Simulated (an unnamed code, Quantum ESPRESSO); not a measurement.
Consider RbCl, space group Fm-3m.

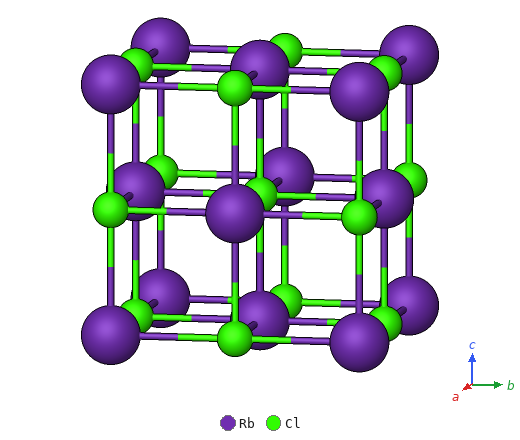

The structure (rubidium purple, chlorine green). Some periodic images of atoms are drawn too.

```
Rb Cl
1.0
    -3.34847    0.00000    3.34847
     0.00000    3.34847    3.34847
    -3.34847    3.34847    0.00000
Rb Cl
1 1
Direct
  0.00000 0.00000 0.00000
  0.50000 0.50000 0.50000
```

Level of theory: DFT PBE, scalar-relativistic, plane waves, PseudoDojo norm-conserving pseudopotentials, in Quantum ESPRESSO 7.5. Run with cutoff 58 Ry, 6×6×6 k-mesh, fixed occupations, acoustic sum rule “simple”.

Unit eigenvectors of the mass-weighted matrix after the sum rule; no LO-TO term.

The database entry behind the starting cell differs from later determinations by our own check (about 0.5 % short), so it need not match the best structure at ambient conditions.

Q: Predict the vibrational modes at Γ.

2 atoms give 6 modes, of which three are translations at zero and 3 are optical. In the optical mode the centre of mass rests, so Cl takes the share M(Rb)/(M(Cl) + M(Rb)) = 71 % of the kinetic energy. The highest mode in this list at Γ lies at 101.7 cm⁻¹.

The modes at Γ (shares of kinetic energy by element, %):

```tsv
mode	frequency (cm⁻¹)	symmetry	Rb %	Cl %
1	0.0	acoustic	71	29
2	0.0	acoustic	71	29
3	0.0	acoustic	71	29
4	101.7	T1u	29	71
5	101.7	T1u	29	71
6	101.7	T1u	29	71
```

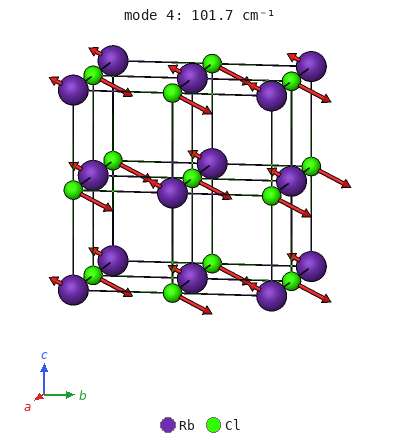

Displacement patterns of mode 4 at Γ; arrows are exaggerated.

Measured cost of this study's runs, whether or not they are used above (PBE, RbCl, 2 atoms, k-mesh 6×6×6, cutoff 58 Ry), on shared hosts:

| program | run | q-mesh | hardware | wall time |
| --- | --- | --- | --- | --- |
| Quantum ESPRESSO's pw.x | SCF | – | 2 MPI ranks of Intel Xeon Platinum 8375C at 2.90GHz (Ice Lake) | 7.2 s |
| Quantum ESPRESSO's ph.x | phonons by linear response | 2×2×2 | 2 MPI ranks of Intel Xeon Platinum 8375C at 2.90GHz (Ice Lake) | 5.5 min |
| Quantum ESPRESSO's dynmat.x | zone-centre modes, IR and Raman | – | 1 thread of Intel Xeon Platinum 8375C at 2.90GHz (Ice Lake) | 0.59 s |

Each time is that of one step. Some steps read the files of earlier runs, which need not all be listed here.

[Host names and launcher messages were left out of these logs when they were recorded.]

[Logs are printed without paths, hosts, clocks, repeated set-up lines and the standing remarks that a program may print on its own settings, such as how far it seeks lower states.]

[Hosts, paths, dates, database ids (printed as entryN), source tags and the programs' standing remarks are cut or masked in the printed files.]
